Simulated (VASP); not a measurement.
# Electronic density of states of TiTe₂

TiTe₂, trigonal, space group P3̄m1 (No. 164), a = 3.794 Å and c = 6.640 Å. Calculated in VASP with the PBE functional (10 × 10 × 5 k-points). The cell was relaxed with PBE. Without dispersion forces it leaves the layers too far apart. Zero is the Fermi level.

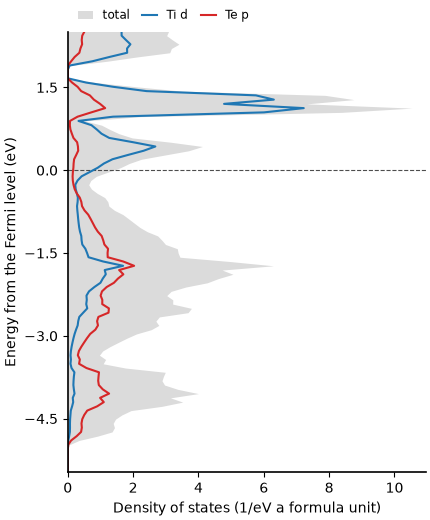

The density of states at the Fermi level is 1.4 per eV and formula unit; within 0.3 eV of it the states are mostly Ti d (about 55 %). Free of electron–phonon enhancement, the electronic heat capacity that goes with it has γ = 3.4 mJ/(mol K²). The filled states reach without a break from zero down to about −5.0 eV and hold 12 electrons a formula unit; taken together they are mainly Te p (about 35 %). The run's other 12 electrons a formula unit lie deeper. The curves by orbital and the shares of the total count only what lies inside spheres round the atoms; the rest lies between them. No spin–orbit coupling is included, which for Te changes the states noticeably.

Cost of the run (VASP, SCF and DOS, PBE, TiTe2, 3 atoms, k-mesh 10×10×5, cutoff 400 eV): 23 s of wall time on 2 MPI ranks of Intel Xeon 6975P-C (Granite Rapids), shared host.
